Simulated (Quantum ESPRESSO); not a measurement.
# Band extrema and thermoelectric coefficients of BAs, part 2 of 6

Wanted: the gap, valleys, effective masses and constant-relaxation-time transport of BAs.

Quantum ESPRESSO 7.5; DFT LDA, scalar-relativistic, plane waves, GBRV ultrasoft pseudopotentials.

So far. Step 2 (A first look on a coarse mesh): The cell starts stretched (-5.9 GPa), and the mesh shows a gap of 1.08 eV.

## 3. Relaxing the structure

Band edges move by tens of meV for each per cent of volume, so cell and ions are relaxed before anything is read from the bands.

relax.in

```
&CONTROL
  calculation   = 'vc-relax'
  prefix        = 'x'
  outdir        = './tmp'
  pseudo_dir    = './pseudo'
  tprnfor       = .true.
  tstress       = .true.
  forc_conv_thr = 2.0d-05
  etot_conv_thr = 1.0d-07
  nstep         = 40
/
&SYSTEM
  ibrav       = 0
  nat         = 4
  ntyp        = 2
  ecutwfc     = 40.0
  ecutrho     = 240.0
  occupations = 'fixed'
  nbnd        = 10
/
&ELECTRONS
  conv_thr         = 1.0d-11
  mixing_beta      = 0.7
  electron_maxstep = 100
/
&IONS
/
&CELL
  press_conv_thr = 0.1
/
ATOMIC_SPECIES
 B      10.8100  B.upf
 As     74.9216  As.upf
CELL_PARAMETERS angstrom
     3.390934006    0.000000000    0.000000000
    -1.695467003    2.936634992    0.000000000
     0.000000000    0.000000000    5.609546000
ATOMIC_POSITIONS crystal
 B      0.333333333   0.666666667   0.374676000
 B      0.666666667   0.333333333   0.874676000
 As     0.333333333   0.666666667   0.000323000
 As     0.666666667   0.333333333   0.500323000
K_POINTS automatic
 9 9 4 0 0 0
```

The run is started by

```console
$ OMP_NUM_THREADS=1 mpirun -n 4 pw.x -nk 4 -in relax.in > relax.out
```

Output:

```text
[banner, memory and clock lines left out]
Program PWSCF v.7.5

     Message from routine setup:
     using ibrav=0 with symmetry is DISCOURAGED, use correct ibrav instead

     G-vector sticks info

     bravais-lattice index     =            0
     lattice parameter (alat)  =       6.4079  a.u.
     unit-cell volume          =     376.9586 (a.u.)^3
     number of atoms/cell      =            4
     number of atomic types    =            2
     number of electrons       =        16.00
     number of Kohn-Sham states=           10
     kinetic-energy cutoff     =      40.0000  Ry
     charge density cutoff     =     240.0000  Ry
     scf convergence threshold =      1.0E-11
     mixing beta               =       0.7000
     number of iterations used =            8  plain     mixing
     energy convergence thresh.=      1.0E-07
     force convergence thresh. =      2.0E-05
     press convergence thresh. =      1.0E-01
     Exchange-correlation= SLA  PZ   NOGX NOGC
                           (   1   1   0   0   0   0   0)
     nstep                     =           40

     celldm(1)=   6.407937  celldm(2)=   0.000000  celldm(3)=   0.000000
     celldm(4)=   0.000000  celldm(5)=   0.000000  celldm(6)=   0.000000

     crystal axes: (cart. coord. in units of alat)
               a(1) = (   1.000000   0.000000   0.000000 )
               a(2) = (  -0.500000   0.866025   0.000000 )
               a(3) = (   0.000000   0.000000   1.654278 )

     reciprocal axes: (cart. coord. in units 2 pi/alat)
               b(1) = (  1.000000  0.577350 -0.000000 )
               b(2) = (  0.000000  1.154701  0.000000 )
               b(3) = (  0.000000 -0.000000  0.604493 )

     PseudoPot. # 1 for B  read from file:
     ./pseudo/B.upf
     Pseudo is Ultrasoft + core correction, Zval =  3.0
     Using radial grid of  781 points,  4 beta functions with:
                l(1) =   0
                l(2) =   0
                l(3) =   1
                l(4) =   1
     Q(r) pseudized with  8 coefficients,  rinner =    1.100   1.100   1.100

     PseudoPot. # 2 for As read from file:
     ./pseudo/As.upf
     Pseudo is Ultrasoft + core correction, Zval =  5.0
     Using radial grid of  875 points,  6 beta functions with:
                l(1) =   0
                l(2) =   0
                l(3) =   1
                l(4) =   1
                l(5) =   2
                l(6) =   2
     Q(r) pseudized with  8 coefficients,  rinner =    1.300   1.300   1.300
                                                       1.300   1.300

     atomic species   valence    mass     pseudopotential
     B                 3.00    10.81000     B ( 1.00)
     As                5.00    74.92160     As( 1.00)

     12 Sym. Ops. (no inversion) found ( 6 have fractional translation)

   Cartesian axes

     site n.     atom                  positions (alat units)
         1        B      tau(   1) = (  -0.0000000   0.5773503   0.6198181  )
         2        B      tau(   2) = (   0.5000000   0.2886751   1.4469569  )
         3        As     tau(   3) = (  -0.0000000   0.5773503   0.0005343  )
         4        As     tau(   4) = (   0.5000000   0.2886751   0.8276731  )

     number of k points=    36
                       cart. coord. in units 2pi/alat
        k(    1) = (   0.0000000   0.0000000   0.0000000), wk =   0.0061728
        k(    2) = (   0.0000000   0.0000000   0.1511234), wk =   0.0123457
        k(    3) = (   0.0000000   0.0000000  -0.3022467), wk =   0.0061728
        k(    4) = (   0.0000000   0.1283001   0.0000000), wk =   0.0370370
        k(    5) = (   0.0000000   0.1283001   0.1511234), wk =   0.0740741
        k(    6) = (   0.0000000   0.1283001  -0.3022467), wk =   0.0370370
        k(    7) = (   0.0000000   0.2566001   0.0000000), wk =   0.0370370
        k(    8) = (   0.0000000   0.2566001   0.1511234), wk =   0.0740741
        k(    9) = (   0.0000000   0.2566001  -0.3022467), wk =   0.0370370
        k(   10) = (   0.0000000   0.3849002   0.0000000), wk =   0.0370370
        k(   11) = (   0.0000000   0.3849002   0.1511234), wk =   0.0740741
        k(   12) = (   0.0000000   0.3849002  -0.3022467), wk =   0.0370370
        k(   13) = (   0.0000000   0.5132002   0.0000000), wk =   0.0370370
        k(   14) = (   0.0000000   0.5132002   0.1511234), wk =   0.0740741
        k(   15) = (   0.0000000   0.5132002  -0.3022467), wk =   0.0370370
        k(   16) = (   0.1111111   0.1924501   0.0000000), wk =   0.0370370
[...]
Dense  grid:    23669 G-vectors     FFT dimensions: (  32,  32,  54)

     Smooth grid:    12853 G-vectors     FFT dimensions: (  25,  25,  48)

     Initial potential from superposition of free atoms

     starting charge      15.9991, renormalised to      16.0000
     Starting wfcs are   16 randomized atomic wfcs

     per-process dynamical memory:    26.0 Mb

     Self-consistent Calculation

     iteration #  1     ecut=    40.00 Ry     beta= 0.70
     Davidson diagonalization with overlap
     ethr =  1.00E-02,  avg # of iterations =  2.1

     total energy              =     -92.30226694 Ry
     estimated scf accuracy    <       0.26744581 Ry

     iteration #  2     ecut=    40.00 Ry     beta= 0.70
     Davidson diagonalization with overlap
     ethr =  1.67E-03,  avg # of iterations =  2.4

     total energy              =     -92.37001082 Ry
     estimated scf accuracy    <       0.05828667 Ry

     iteration #  3     ecut=    40.00 Ry     beta= 0.70
     Davidson diagonalization with overlap
     ethr =  3.64E-04,  avg # of iterations =  2.4

     total energy              =     -92.37709812 Ry
     estimated scf accuracy    <       0.00178739 Ry

     iteration #  4     ecut=    40.00 Ry     beta= 0.70
     Davidson diagonalization with overlap
     c_bands:  1 eigenvalues not converged
     ethr =  1.12E-05,  avg # of iterations =  7.5

     total energy              =     -92.37838389 Ry
     estimated scf accuracy    <       0.00185421 Ry

     iteration #  5     ecut=    40.00 Ry     beta= 0.70
     Davidson diagonalization with overlap
     ethr =  1.12E-05,  avg # of iterations =  2.3

     total energy              =     -92.37890871 Ry
     estimated scf accuracy    <       0.00010485 Ry

     iteration #  6     ecut=    40.00 Ry     beta= 0.70
     Davidson diagonalization with overlap
     ethr =  6.55E-07,  avg # of iterations =  3.2

     total energy              =     -92.37891646 Ry
     estimated scf accuracy    <       0.00000975 Ry

     iteration #  7     ecut=    40.00 Ry     beta= 0.70
     Davidson diagonalization with overlap
     ethr =  6.09E-08,  avg # of iterations =  4.7

[...]
Using radial grid of  781 points,  4 beta functions with:
                l(1) =   0
                l(2) =   0
                l(3) =   1
                l(4) =   1
     Q(r) pseudized with  8 coefficients,  rinner =    1.100   1.100   1.100

     PseudoPot. # 2 for As read from file:
     ./pseudo/As.upf
     Pseudo is Ultrasoft + core correction, Zval =  5.0
     Using radial grid of  875 points,  6 beta functions with:
                l(1) =   0
                l(2) =   0
                l(3) =   1
                l(4) =   1
                l(5) =   2
                l(6) =   2
     Q(r) pseudized with  8 coefficients,  rinner =    1.300   1.300   1.300
[...]
atomic species   valence    mass     pseudopotential
     B                 3.00    10.81000     B ( 1.00)
     As                5.00    74.92160     As( 1.00)

     12 Sym. Ops. (no inversion) found ( 6 have fractional translation)

   Cartesian axes

     site n.     atom                  positions (alat units)
         1        B      tau(   1) = (  -0.0000000   0.5687844   0.6109811  )
         2        B      tau(   2) = (   0.4925817   0.2843922   1.4266048  )
         3        As     tau(   3) = (  -0.0000000   0.5687844   0.0007351  )
         4        As     tau(   4) = (   0.4925817   0.2843922   0.8163588  )

     number of k points=    36
                       cart. coord. in units 2pi/alat
[...]
k(   29) = (   0.2255689   0.3906968   0.1532569), wk =   0.0740741
        k(   30) = (   0.2255689   0.3906968  -0.3065139), wk =   0.0370370
        k(   31) = (   0.2255689   0.5209290  -0.0000000), wk =   0.0740741
        k(   32) = (   0.2255689   0.5209290   0.1532569), wk =   0.1481481
        k(   33) = (   0.2255689   0.5209290  -0.3065139), wk =   0.0740741
        k(   34) = (   0.3383533   0.5860452  -0.0000000), wk =   0.0123457
        k(   35) = (   0.3383533   0.5860452   0.1532569), wk =   0.0246914
        k(   36) = (   0.3383533   0.5860452  -0.3065139), wk =   0.0123457

     Dense  grid:    22647 G-vectors     FFT dimensions: (  32,  32,  54)

     Smooth grid:    12325 G-vectors     FFT dimensions: (  25,  25,  48)

     Initial potential from superposition of free atoms

     starting charge      15.9991, renormalised to      16.0000
     Starting wfcs are   16 randomized atomic wfcs

     per-process dynamical memory:    44.1 Mb

     Self-consistent Calculation

[...]
c_bands:  1 eigenvalues not converged
[...]
total energy              =     -92.38223591 Ry
[...]
iteration #  6     ecut=    40.00 Ry     beta= 0.70
     Davidson diagonalization with overlap
     ethr =  1.06E-08,  avg # of iterations =  8.5

     total energy              =     -92.38224119 Ry
     estimated scf accuracy    <       0.00000438 Ry

     iteration #  7     ecut=    40.00 Ry     beta= 0.70
     Davidson diagonalization with overlap
     ethr =  1.06E-08,  avg # of iterations =  2.0

     total energy              =     -92.38224105 Ry
     estimated scf accuracy    <       0.00000090 Ry

     iteration #  8     ecut=    40.00 Ry     beta= 0.70
     Davidson diagonalization with overlap
     ethr =  5.62E-09,  avg # of iterations =  2.6

     total energy              =     -92.38224129 Ry
     estimated scf accuracy    <          9.2E-10 Ry

     iteration #  9     ecut=    40.00 Ry     beta= 0.70
     Davidson diagonalization with overlap
     ethr =  5.74E-12,  avg # of iterations =  8.8

     total energy              =     -92.38224131 Ry
     estimated scf accuracy    <          9.8E-09 Ry

     iteration # 10     ecut=    40.00 Ry     beta= 0.70
     Davidson diagonalization with overlap
     ethr =  5.74E-12,  avg # of iterations =  3.6

     total energy              =     -92.38224131 Ry
     estimated scf accuracy    <          1.8E-11 Ry

     iteration # 11     ecut=    40.00 Ry     beta= 0.70
     Davidson diagonalization with overlap
     ethr =  1.14E-13,  avg # of iterations =  5.3

     total energy              =     -92.38224131 Ry
     estimated scf accuracy    <          3.2E-12 Ry

     iteration # 12     ecut=    40.00 Ry     beta= 0.70
     Davidson diagonalization with overlap
     ethr =  1.00E-13,  avg # of iterations =  1.2

     total energy              =     -92.38224131 Ry
     estimated scf accuracy    <          6.2E-13 Ry

     iteration # 13     ecut=    40.00 Ry     beta= 0.70
     Davidson diagonalization with overlap
     ethr =  1.00E-13,  avg # of iterations =  1.0

     End of self-consistent calculation

[...]
k =-0.0000-0.0000-0.3065 (  1522 PWs)   bands (ev):

[...]
k = 0.0000 0.5209 0.1533 (  1537 PWs)   bands (ev):

[...]
k = 0.1128 0.1953 0.1533 (  1553 PWs)   bands (ev):

[...]
k = 0.1128 0.3256 0.1533 (  1544 PWs)   bands (ev):

[...]
k = 0.1128 0.4558 0.1533 (  1537 PWs)   bands (ev):

[...]
k = 0.1128 0.5860-0.0000 (  1534 PWs)   bands (ev):

[...]
k = 0.1128 0.5860 0.1533 (  1535 PWs)   bands (ev):

[...]
k = 0.1128 0.5860-0.3065 (  1526 PWs)   bands (ev):

[...]
k = 0.2256 0.3907-0.0000 (  1538 PWs)   bands (ev):

[...]
k = 0.2256 0.3907 0.1533 (  1546 PWs)   bands (ev):

    -4.6455  -3.1224   0.7498   2.3594   3.3568   3.4973   4.9754   6.3051
    11.8491  12.1419

          k = 0.2256 0.3907-0.3065 (  1540 PWs)   bands (ev):

    -3.9979  -3.9979   1.3771   1.3771   3.9886   3.9886   5.4835   5.4835
    12.0169  12.0169

          k = 0.2256 0.5209-0.0000 (  1534 PWs)   bands (ev):

    -3.9190  -2.6744   0.6509   1.8684   2.3392   3.1866   4.7574   4.8437
    10.5534  13.4979

          k = 0.2256 0.5209 0.1533 (  1532 PWs)   bands (ev):

    -3.7323  -2.8104   0.2877   1.2420   2.5429   4.1593   4.3326   5.6320
    11.4786  12.5598

          k = 0.2256 0.5209-0.3065 (  1528 PWs)   bands (ev):

    -3.2583  -3.2583   0.4081   0.4081   3.2566   3.2566   5.8489   5.8489
    11.5954  11.5954

          k = 0.3384 0.5860-0.0000 (  1524 PWs)   bands (ev):

    -3.1334  -3.1334   1.3657   1.3657   1.6124   3.9518   3.9518   4.1931
    10.0481  15.1034

          k = 0.3384 0.5860 0.1533 (  1518 PWs)   bands (ev):

    -3.0461  -3.0461   0.7422   0.7422   1.8695   3.6031   4.9764   4.9764
    11.1737  13.1630

          k = 0.3384 0.5860-0.3065 (  1524 PWs)   bands (ev):

    -2.9474  -2.9474   0.2836   0.2836   2.5994   2.5994   5.9977   5.9977
    11.6369  11.6369

     highest occupied, lowest unoccupied level (ev):     8.8747    9.9573

!    total energy              =     -92.38224131 Ry
     estimated scf accuracy    <          5.2E-15 Ry

     The total energy is the sum of the following terms:
     one-electron contribution =      13.52250013 Ry
     hartree contribution      =       2.50502080 Ry
     xc contribution           =     -68.33300390 Ry
     ewald contribution        =     -40.07675833 Ry

     convergence has been achieved in  13 iterations

     Forces acting on atoms (cartesian axes, Ry/au):

     atom    1 type  1   force =     0.00000000    0.00000000    0.00000049
     atom    2 type  1   force =    -0.00000000   -0.00000000    0.00000049
     atom    3 type  2   force =    -0.00000000    0.00000000   -0.00000049
     atom    4 type  2   force =     0.00000000    0.00000000   -0.00000049

     Total force =     0.000001     Total SCF correction =     0.000000

     Computing stress (Cartesian axis) and pressure

          total   stress  (Ry/bohr**3)                   (kbar)     P=       -0.14
  -0.00000099   0.00000000  -0.00000000           -0.15        0.00       -0.00
   0.00000000  -0.00000099  -0.00000000            0.00       -0.15       -0.00
  -0.00000000  -0.00000000  -0.00000084           -0.00       -0.00       -0.12

     XML data file, charge density, pseudopotentials, collected wavefunctions
```

It took 20 s on 4 MPI ranks of Intel Xeon Platinum 8488C (Sapphire Rapids), shared host; peak memory 0.08 GiB.

Relaxation path:

| step | energy less that of the first step (eV) | largest force (eV/Å) | volume (Å³) |
| --- | --- | --- | --- |
| 1 | 0.0000 | 0.0065 | 55.86 |
| 2 | -0.0416 | 0.0153 | 54.19 |
| 3 | -0.0460 | 0.0103 | 53.41 |
| 4 | -0.0460 | 0.0048 | 53.46 |
| 5 | -0.0460 | 0.0019 | 53.46 |
| 6 | -0.0460 | 0.0000 | 53.46 |
| 7 | -0.0451 | 0.0000 | 53.46 |

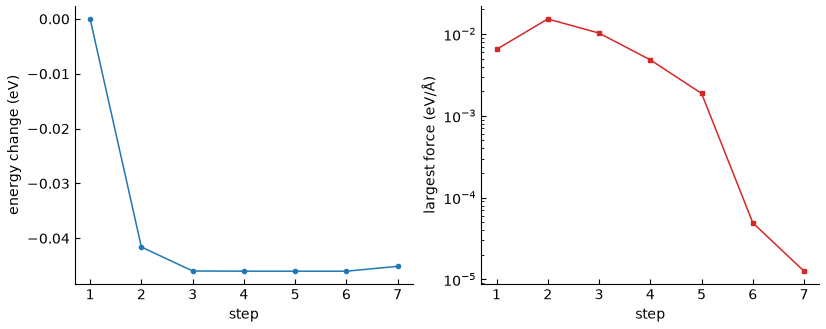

Energy and largest force along the relaxation.

| conventional cell, symmetrised | before | after | change |
| --- | --- | --- | --- |
| a (Å) | 3.391 | 3.341 | -1.5 % |
| b (Å) | 3.391 | 3.341 | -1.5 % |
| c (Å) | 5.610 | 5.531 | -1.4 % |
| volume (Å³/atom) | 13.96 | 13.36 | -4.3 % |

The relaxed structure:

```xyz
4
Lattice="3.3406 0.0000 0.0000 -1.6703 2.8931 0.0000 0.0000 0.0000 5.5315" Properties=species:S:1:pos:R:3 pbc="T T T"
B     0.0000    1.9287    2.0718
B     1.6703    0.9644    4.8375
As    0.0000    1.9287    0.0025
As    1.6703    0.9644    2.7682
```

This step gave:

- free energy: -1256.9244 eV
- energy per atom: -314.2311 eV
- volume per atom: 13.36 Å³
- pressure: -0.01400 GPa
- gap on the ground-state mesh: 1.083 eV

The relaxation ends with a largest force of 1.3e-5 eV/Å.

[end of part 2 of 6]

[Launcher and loader lines and one remark on files are left out of these logs.]

[Logs are printed without paths, hosts, clocks, repeated set-up lines and the standing remarks that a program may print on its own settings, such as how far it seeks lower states.]

[Hosts, paths, dates, database ids (printed as entryN), source tags and the programs' standing remarks are cut or masked in the printed files.]
